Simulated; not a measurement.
# C2H8OSSi: reading failed and doubtful runs

Aim: try 3 inputs for C2H8OSSi as typed, read how each ends, and find what has to change.

Program: an electronic-structure code, Gaussian basis. Level of theory: the settings change from run to run. These are calculated values, not measurements.

### 1 The molecule

The structure was relaxed beforehand with PBE0-D4 in a triple-zeta def2 set.

SMILES `CO[SiH](C)S`, 13 atoms, charge 0, spin multiplicity 1.

Atoms are counted from 1 here; the program's logs count them from 0.

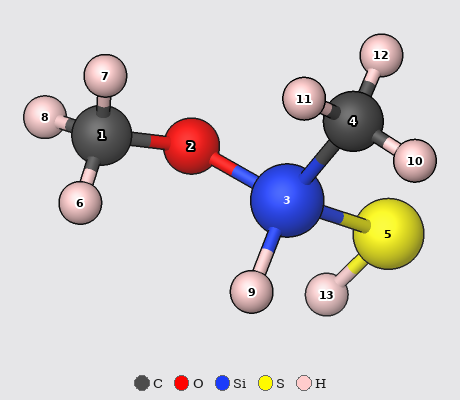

The structure; carbon dark grey, oxygen red, silicon blue, sulfur yellow, hydrogen pink; atoms are numbered from 1 in the order of the file.

### 2 Input 1

in.yaml

```yaml
crystal:
  periodic: [false, false, false]
  atoms:
    - {symbol: C, position_ang: [-4.020457, 2.280796, 3.210062]}
    - {symbol: O, position_ang: [-0.291454, 2.401521, 2.170443]}
    - {symbol: Si, position_ang: [1.270242, 0.393832, -1.564210]}
    - {symbol: C, position_ang: [1.813527, -4.658377, -1.025013]}
    - {symbol: S, position_ang: [6.586590, 2.543819, -2.728007]}
    - {symbol: H, position_ang: [-5.853443, 2.776629, 0.865875]}
    - {symbol: H, position_ang: [-4.731823, -0.379899, 4.433512]}
    - {symbol: H, position_ang: [-4.499815, 4.421453, 5.258734]}
    - {symbol: H, position_ang: [-1.345611, 1.254055, -4.600173]}
    - {symbol: H, position_ang: [2.767427, -5.906622, -3.586132]}
    - {symbol: H, position_ang: [-0.813957, -5.925271, -0.296756]}
    - {symbol: H, position_ang: [3.794303, -5.295722, 1.141923]}
    - {symbol: H, position_ang: [5.380571, 5.998357, -3.239554]}
basis:
  gaussian: {orbitals: def2-SVPD, fitting: {mean_field: cc-pVTZ-jkfit}}
total_charge: -1
magnetization: {spin_polarized: true, initial_magnetization: 1}
hamiltonian: {xc: {name: HF}}
correlation: {method: ccsd, electrons: all}
accuracy: high
```

Started as:

```bash
$ dft run in.yaml --threads 4 --pin off --events-out ev --progress --plain --max-ram 10444MiB
```

The program printed:

```text
Functional definition: HF
  name "HF"
  cite "Fock, Z. Phys. 61, 126 (1930) doi:10.1007/BF01340294"
  parent pbe
  exchange = exact_x
  correlation = 0
719 factors; integrals over basis functions are off by at most 5.1e-1 eV
mean field evaluation 1: about -22776.8807 eV, gradient 5.5e1 eV
mean field evaluation 2: about -22274.7273 eV, gradient 1.8e2 eV
mean field evaluation 4: about -22579.8992 eV, gradient 9.9e1 eV
mean field evaluation 8: about -22837.0327 eV, gradient 1.4e1 eV
mean field evaluation 16: about -22861.8068 eV, gradient 2.8e-1 eV
mean field evaluation 32: about -22831.7124 eV, gradient 2.9e1 eV
mean field evaluation 64: about -22846.1163 eV, gradient 2.6e1 eV
mean field evaluation 96: about -22740.9009 eV, gradient 7.8e1 eV
mean field evaluation 128: about -22858.6968 eV, gradient 1.8e0 eV
mean field evaluation 160: about -22862.4367 eV, gradient 6.9e-2 eV
mean field evaluation 192: about -22862.3635 eV, gradient 3.1e-1 eV
mean field evaluation 224: about -22862.4311 eV, gradient 4.8e-1 eV
mean field evaluation 256: about -22862.4428 eV, gradient 4.3e-1 eV
mean field evaluation 288: about -22862.4466 eV, gradient 2.4e-8 eV
mean field evaluation 320: about -22828.3607 eV, gradient 2.0e1 eV
mean field evaluation 352: about -22862.3862 eV, gradient 3.8e0 eV
mean field evaluation 384: about -22861.8157 eV, gradient 2.2e0 eV
mean field evaluation 416: about -22862.4017 eV, gradient 3.4e-1 eV
mean field evaluation 448: about -22862.4420 eV, gradient 5.8e-2 eV
Error: SIGTERM received: run cancelled behind 477 evaluations of the mean field
```

Run time: 91 s. Hardware: 4 threads of Intel Xeon 6975P-C, shared host.

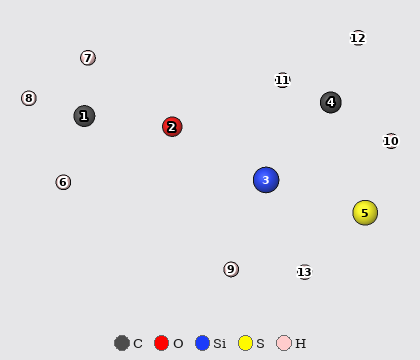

The geometry of this input.

Diagnosis: Time ran out. The geometry is stretched to more than twice its size. The shortest distance is 3.00 Å (C1–H8), against 1.09 Å in the relaxed molecule. It also asks for charge -1 and multiplicity 2, another species or state than the molecule above. Its coordinates are also moved off the relaxed structure (shortest distance 3.00 Å, against 1.09 Å), and have to be restored too. To mend it, use the relaxed coordinates, and set charge and spin to those of the species named.

### 3 Input 2

in.yaml

```yaml
crystal:
  periodic: [false, false, false]
  atoms:
    - {symbol: C, position_ang: [-1.357771, 0.848313, 1.173382]}
    - {symbol: O, position_ang: [-0.076475, 0.890295, 0.739746]}
    - {symbol: Si, position_ang: [0.318319, 0.234721, -0.424567]}
    - {symbol: C, position_ang: [0.607881, -1.718744, -0.328327]}
    - {symbol: S, position_ang: [2.346947, 0.954305, -0.949297]}
    - {symbol: H, position_ang: [-2.148391, 1.000389, 0.281956]}
    - {symbol: H, position_ang: [-1.769720, -0.182989, 1.668182]}
    - {symbol: H, position_ang: [-1.642302, 1.666486, 1.909492]}
    - {symbol: H, position_ang: [-0.418558, 0.392226, -1.550412]}
    - {symbol: H, position_ang: [1.053526, -2.112763, -1.259955]}
    - {symbol: H, position_ang: [-0.321886, -2.012961, -0.175077]}
    - {symbol: H, position_ang: [1.354155, -1.984053, 0.388850]}
    - {symbol: H, position_ang: [2.137100, 2.170041, -1.220712]}
basis:
  gaussian: {orbitals: def2-TZVPD, final_grid: {core_spheres: 1, valence_spheres: 1, degree: 5}}
hamiltonian: {xc: {name: r2SCAN}}
scf: {lower_state_search: full}
```

Same command.

The program printed, shortened:

```text
Functional definition: r2SCAN
  name "r2SCAN"
  cite "Furness, Kaplan, Ning, Perdew & Sun, J. Phys. Chem. Lett. 11, 8208 (2020) doi:10.1021/acs.jpclett.0c02405"
  cite "Furness, Kaplan, Ning, Perdew & Sun, J. Phys. Chem. Lett. 11, 9248 (2020) doi:10.1021/acs.jpclett.0c03077"
  parent r2scan
[...]
1508 factors; their error is unknown
[...]
mean field -22937.75416478 eV, -842.9469177875 hartree, gradient 2.5e-5 eV, S^2 0.000000; 0 other end points of the search recorded, 0 dependent functions left out
reference -22937.75421113 eV, -842.9469194910 hartree; 29, 29 occupied and 246, 246 virtual orbitals, 1508 factors
Total energy: -22937.75421113 eV, -842.9469194910 hartree
```

Wall time 4.3 s (4 threads of Intel Xeon 6975P-C, shared host); peak memory 0.86 GiB.

What is wrong: It ended without an error, which proves nothing about the input. The integration grid is far too coarse. Its coordinates are also moved off the relaxed structure (shortest distance 0.99 Å, against 1.09 Å), and have to be restored too. Its energy carries the error of the grid. To mend it, drop final_grid and take the default grid.

### 4 Input 3

in.yaml

```yaml
crystal:
  periodic: [false, false, false]
  atoms:
    - {symbol: C, position_ang: [-1.581626, 0.864412, 1.234209]}
    - {symbol: O, position_ang: [-0.167664, 0.836403, 0.757716]}
    - {symbol: Si, position_ang: [0.512071, 0.162613, -0.574134]}
    - {symbol: C, position_ang: [0.623995, -1.618534, -0.445082]}
    - {symbol: S, position_ang: [2.332953, 0.964310, -1.036804]}
    - {symbol: H, position_ang: [-2.124303, 1.062872, 0.319116]}
    - {symbol: H, position_ang: [-1.718635, -0.144287, 1.591186]}
    - {symbol: H, position_ang: [-1.730016, 1.635358, 1.959854]}
    - {symbol: H, position_ang: [-0.542854, 0.467167, -1.684020]}
    - {symbol: H, position_ang: [1.012155, -2.237721, -1.235888]}
    - {symbol: H, position_ang: [-0.243537, -2.097591, 0.003339]}
    - {symbol: H, position_ang: [1.355231, -2.069086, 0.501990]}
    - {symbol: H, position_ang: [1.875974, 2.126330, -1.088115]}
basis:
  gaussian: {orbitals: def2-mTZVPP}
total_charge: -2
hamiltonian: {xc: {name: B3LYP5}}
```

Same command.

The program printed, shortened:

```text
Functional definition: B3LYP5
  name "B3LYP5"
  cite "Stephens, Devlin, Chabalowski & Frisch, J. Phys. Chem. 98, 11623 (1994) doi:10.1021/j100096a001"
  cite "Becke, Phys. Rev. A 38, 3098 (1988) doi:10.1103/PhysRevA.38.3098"
  cite "Lee, Yang & Parr, Phys. Rev. B 37, 785 (1988) doi:10.1103/PhysRevB.37.785"
  cite "Vosko, Wilk & Nusair, Can. J. Phys. 58, 1200 (1980) doi:10.1139/p80-159"
[...]
1483 factors; their error is unknown
[...]
mean field -22952.79776075 eV, -843.4997597424 hartree, gradient 4.1e-5 eV, S^2 0.000000; 6 other end points of the search recorded, 0 dependent functions left out
reference -22952.79804622 eV, -843.4997702332 hartree; 30, 30 occupied and 126, 126 virtual orbitals, 1483 factors
Total energy: -22952.79804622 eV, -843.4997702332 hartree
```

Run time: 2.7 s. Hardware: 4 threads of Intel Xeon 6975P-C, shared host; peak memory 0.45 GiB.

**Diagnosis.** The run converged, but a converged run isn't a right one. The charge is far from anything that the molecule holds. Its coordinates are also moved off the relaxed structure (shortest distance 1.07 Å, against 1.09 Å), and have to be restored too. It asks for charge -2; the species has 0. Its energy belongs to another ion. To mend it, type the charge that the molecule really has.

### 5 How the tries ended

| input | level | ended | cause | time |
| --- | --- | --- | --- | --- |
| 1 | CCSD/def2-SVPD | timeout | the geometry is stretched to more than twice its size | 91 s |
| 2 | r2SCAN/def2-TZVPD | converged | the integration grid is far too coarse | 4.3 s |
| 3 | B3LYP5/def2-mTZVPP | converged | the charge is far from anything that the molecule holds | 2.7 s |

1 timeout, 2 converged. The dangerous case is the input that converges on a wrong geometry, charge, spin, basis or grid: often only a look at the input shows it.
